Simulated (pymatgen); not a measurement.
# Zr₂Fe: neutron powder diffraction

Zr₂Fe in the tetragonal space group I4/mcm; a = 6.385 Å and c = 5.596 Å. This is a computed pattern, not a measured one: kinematic neutron intensities for neutrons of 1.909 Å from 5° to 95°, with B factors of 0.3 to 0.4 Å², nuclear scattering alone. Lines under 0.5 % of the strongest are left out.

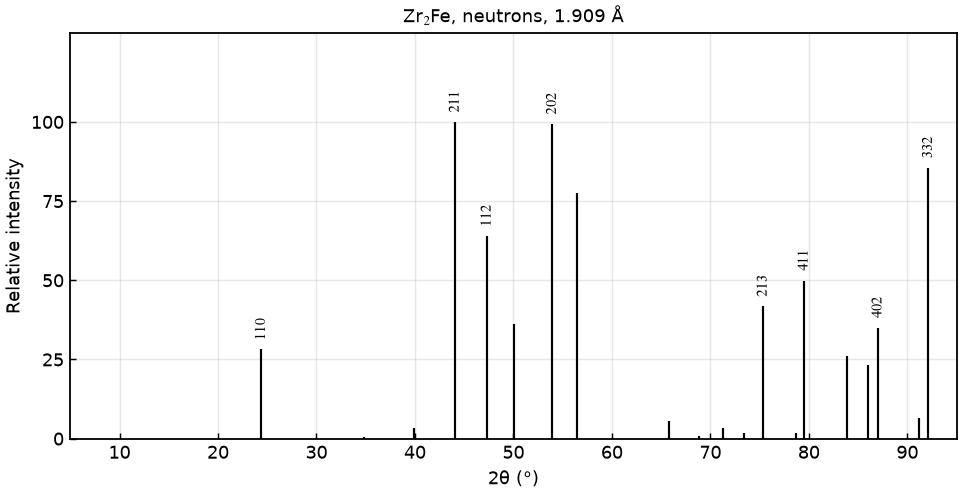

The highest line, (211), stands at 2θ = 44.08° (d = 2.543 Å). The next strongest, (202) at 53.95°, reaches 99 % of it. For every line h + k + l is even: the cell is body-centred, and the other reflections cancel. The first line, (110) at 24.41°, comes from the widest-spaced planes that reflect noticeably, 4.515 Å apart. (211) gathers 16 equivalent planes, which helps it to its height in a powder.

The nine strongest lines:

| 2θ (°) | d (Å) | hkl | planes | relative intensity |
| --- | --- | --- | --- | --- |
| 44.08 | 2.543 | 211 | 16 | 100 |
| 47.32 | 2.378 | 112 | 8 | 64 |
| 50.03 | 2.257 | 220 | 4 | 36 |
| 53.95 | 2.104 | 202 | 8 | 99 |
| 56.42 | 2.019 | 310 | 8 | 78 |
| 75.35 | 1.562 | 213 | 16 | 42 |
| 79.51 | 1.492 | 411 | 16 | 50 |
| 87.01 | 1.387 | 402 | 8 | 35 |
| 92.14 | 1.325 | 332 | 8 | 86 |

Measured cost: 6.2 s on 1 thread of AMD EPYC 7R43 (Zen 3), shared host (pymatgen, neutron powder pattern, Zr2Fe).
